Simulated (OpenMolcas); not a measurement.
# Lu²⁺ among point charges: CASSCF levels and susceptibility

Aim: the splitting of the states of Lu²⁺ in the field of 6 point charges, its lowest levels with spin-orbit coupling and its magnetic susceptibility.

Method: state-averaged CASSCF, spin-orbit coupling by RASSI with atomic mean-field integrals. Code: OpenMolcas 26.06.

1 further run of the same task is left out (it didn't finish).

### 1 The system

```
Species                           : Lu²⁺ (lutetium, Z = 71, 69 electrons)
Basis                             : ANO-RCC-VDZP [7s6p4d2f1g], 68 functions
Scalar Hamiltonian                : DKH2, point nucleus
Inactive shells                   : 1s 2s 2p 3s 3p 3d 4s 4p 4d 4f 5s 5p
Active space                      : 1 electron in 5 orbitals (5d)
Some configurations of this space : 5d
Orbitals                          : optimised for each spin and parity, averaged over all roots
```

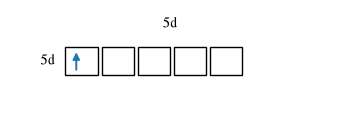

Occupation of the outer shells (arrows by Hund's rule).

The ion sits among 6 point charges of -1.7 e arranged as a tetragonal octahedron (D4h), 1.88 Å from the ion, with the axial distance 2.049 Å. The active orbitals were held to one l.

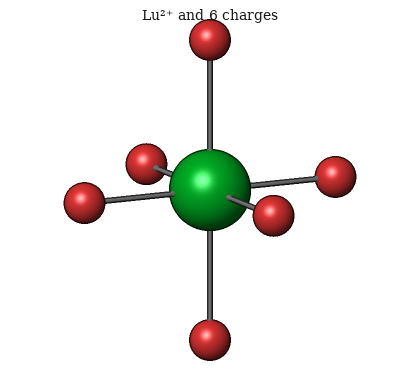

The ion and the point charges (red).

Each step is its own input file, run in one work folder so that later steps find the files of earlier ones. Labels, J, g values, rates, χT and fits are worked out afterwards by a script from the matrices that RASSI stores. The input lists half of the charges; inversion (Group=XYZ) makes the rest.

### 2 GATEWAY and SEWARD: basis and integrals

a.inp reads:

```
&GATEWAY
Coord
1

Lu 0.0 0.0 0.0
Basis=ANO-RCC-VDZP
Group=XYZ
NoMove
AngMom=0.0 0.0 0.0
AMFI
XField
3 Angstrom 0
1.880000 0.000000 0.000000 -1.700000
0.000000 1.880000 0.000000 -1.700000
0.000000 0.000000 2.049200 -1.700000
&SEWARD
```

Log:

```text
Basis set label: LU.ANO-RCC...7S6P4D2F1G.

      Electronic valence basis set:
      ------------------
      Associated Effective Charge  71.000000 au
      Associated Actual Charge     71.000000 au
      Nuclear Model: Point charge

      Shell  nPrim  nBasis  Cartesian Spherical Contaminant
         s      25       7        X
         p      22       6        X
         d      15       4                 X
         f      11       2                 X
         g       4       1                 X
                  Relativistic Douglas-Kroll-Hess integrals:
                    - DKH order of Hamiltonian: 2
                    - DKH order of Properties : 0
                  Atomic mean-field integrals
```

### 3 CASSCF: doublets of even parity, 5 roots

a.inp reads:

```
&RASSCF
FileOrb=start.orb
Symmetry=1
Spin=2
nActEl=1 0 0
Inactive=15 19
Ras2=5 0
CIRoot=5 5 1
SDav=5
CIMx=300
Iter=120 100
PrWF=0.3
OrbListing=Nothing
MaxOrb=0
SupSym
1
20 4 5 6 7 8 10 11 12 13 14 16 17 18 19 20 23 24 25 26 27
0
>>> COPY $Project.JobIph JOB001
```

start.orb holds the contracted functions of the basis, ordered by shell, or the orbitals of the step before.

Log, cut to the lines that bear on the results:

```text
[...]
      Number of active orbitals                  5
[...]
      Spin quantum number                      0.5
[...]
      Active orbitals                            5   0
[...]
      Number of CSFs                             5
      Number of root(s) required                 5
[...]
      Convergence after 26 iterations
[...]
      Natural orbitals and occupation numbers for root  1
      sym 1:  -0.000000   1.000000   0.000000   0.000000   0.000000
      Natural orbitals and occupation numbers for root  2
      sym 1:  -0.000000   0.000000  -0.000000   1.000000   0.000000
      Natural orbitals and occupation numbers for root  3
      sym 1:   1.000000   0.000000  -0.000000   0.000000   0.000000
::    RASSCF root number  1 Total energy: -14554.74350692
::    RASSCF root number  2 Total energy: -14554.74350692
::    RASSCF root number  3 Total energy: -14554.73150087
::    RASSCF root number  4 Total energy: -14554.53162573
::    RASSCF root number  5 Total energy: -14554.49256218
```

### 4 State interaction with spin-orbit coupling

a.inp reads:

```
&RASSI
NrOfJobIphs=1 5
1 2 3 4 5
IphNames
JOB001
EJob
SpinOrbit
DIPRint=1.0
SOCoupling=1000.0
Subsets=2
Property=9
'ANGMOM' 1 'ANGMOM' 2 'ANGMOM' 3 'MLTPL  1' 1 'MLTPL  1' 2 'MLTPL  1' 3
'AMFI' 1 'AMFI' 2 'AMFI' 3
SOProperty=3
'ANGMOM' 1 'ANGMOM' 2 'ANGMOM' 3
```

Log, cut to the lines that bear on the results:

```text
SPIN-FREE ENERGIES:
  (Shifted by EMIN (a.u.) =     -14554.7435069217)
 SF State       Relative EMIN(au)   Rel lowest level(eV)    D:o, cm**(-1)      L_eff
     1             0.0000000000        0.0000000000              0.0000         2.0
     2             0.0000000000        0.0000000000              0.0000         2.0
     3             0.0120060473        0.3267011916           2635.0228         2.0
     4             0.2118811898        5.7655808942          46502.5460         2.0
     5             0.2509447432        6.8285543334          55076.0050         2.0
     Dipole printing threshold changed to   1.00000000E+00
Eigenvalues of complex Hamiltonian:
   -----------------------------------
  (Shifted by EMIN (a.u.) =     -14554.7435069217)
 SO State       Relative EMIN(au)   Rel lowest level(eV)    D:o, cm**(-1)     J-value
     1            -0.0008080886        0.0000000000              0.0000         1.9
     2            -0.0008080886        0.0000000000              0.0000         1.9
     3             0.0006546704        0.0398036994            321.0385         1.8
     4             0.0006546704        0.0398036994            321.0385         1.8
     5             0.0120881670        0.3509249917           2830.4009         1.2
     6             0.0120881670        0.3509249917           2830.4009         1.2
     7             0.2119199714        5.7886254041          46688.4125         2.1
     8             0.2119199714        5.7886254041          46688.4125         2.1
     9             0.2509772602        6.8514283754          55260.4966         1.2
    10             0.2509772602        6.8514283754          55260.4966         1.2
Weights of the five most important spin-orbit-free states for each spin-orbit state.
[...]
```

Time for these steps: 2.5 s (1 thread, shared host).

Spin-free states, with their symmetry labels:

```
state  degeneracy  E (cm-1)  free-ion L (%)
   2E           2         0         D (100)
  2B2           1      2635         D (100)
  2A1           1     46503         D (100)
  2B1           1     55076         D (100)
```

With spin-orbit coupling:

```tsv
E (cm-1)	Degeneracy	Label	2S+1	g
0.0	2	E1/2	2	0.00 0.07 0.07
321.0	2	E3/2	2	0.23 0.23 3.95
2830	2	E3/2	2	1.88 2.25 2.25
46688	2	E1/2	2	2.00 2.07 2.07
55260	2	E3/2	2	2.02 2.02 2.08
```

Principal g values are given for doublets only; a zero marks a field direction without first-order Zeeman splitting.

Powder χT (cm³ K/mol): 0.00 at 2 K, 0.01 at 5 K, 0.01 at 10 K, 0.02 at 20 K, 0.05 at 50 K, 0.10 at 100 K, 0.16 at 150 K, 0.21 at 200 K, 0.25 at 250 K, 0.29 at 300 K.

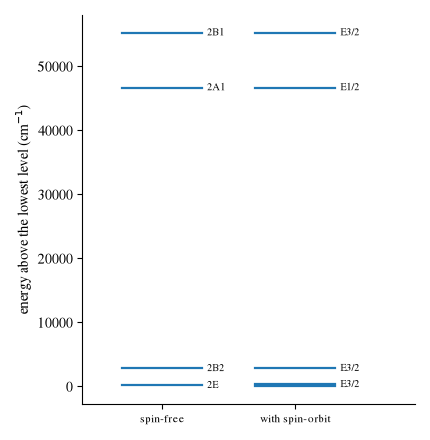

The states in the field without (left) and with (right) spin-orbit coupling.

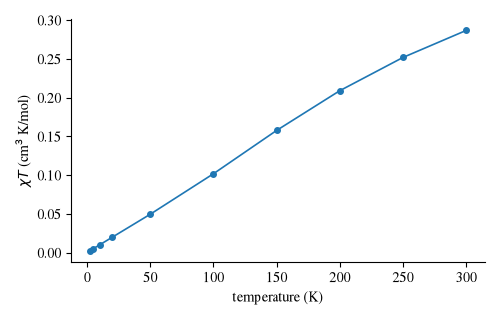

χT against temperature.

Orbitals of the lowest block (energies include the constant potential of the surroundings):

```csv
shell,space,energy (hartree),mean occupation,⟨r²⟩ (bohr²)
1s,inactive,-2332.7450,2.000,0.000479
2s,inactive,-400.4851,2.000,0.00783
2p,inactive,-353.1719,6.000,0.00642
3s,inactive,-91.2430,2.000,0.0514
3p,inactive,-76.6827,6.000,0.0518
3d,inactive,-58.5932,10.000,0.0434
4s,inactive,-17.5249,2.000,0.259
4p,inactive,-12.6317,6.000,0.293
4d,inactive,-6.0124,10.000,0.350
4f,inactive,1.3226,14.000,0.783
5s,inactive,-0.5364,2.000,1.60
5p,inactive,0.7284,6.000,2.20
5d,RAS2,,1.000,11.8
```

### 5 Results

```
                                            quantity                              value
                                              method                             CASSCF
                              spin-free ground state     2E, 2-fold in its orbital part
first state of the same spin within the active space                   2B2 at 2640 cm⁻¹
                                        lowest level  2-fold E1/2, g = 0.00, 0.07, 0.07
                                          next level                         321.0 cm⁻¹
                                         χT at 300 K                     0.29 cm³ K/mol
                           effective moment at 300 K                            1.51 μB
```

The spin-free ground state (2E) comes to 100 % from free-ion D terms and keeps the highest spin of the shell. χT at 300 K is 0.29, against 0.38 cm³ K/mol for the spin alone, so orbital moment lowers it. The free ion's ground configuration, as NIST lists it, lies outside this active space, so the lowest level here need not be the ground level. The field of point charges can differ much from that of real complexes. Point charges carry no covalency, so the field is a model and not that of real ligands.

Time and hardware: the OpenMolcas run behind this took 2.5 s on one thread (processor not recorded).
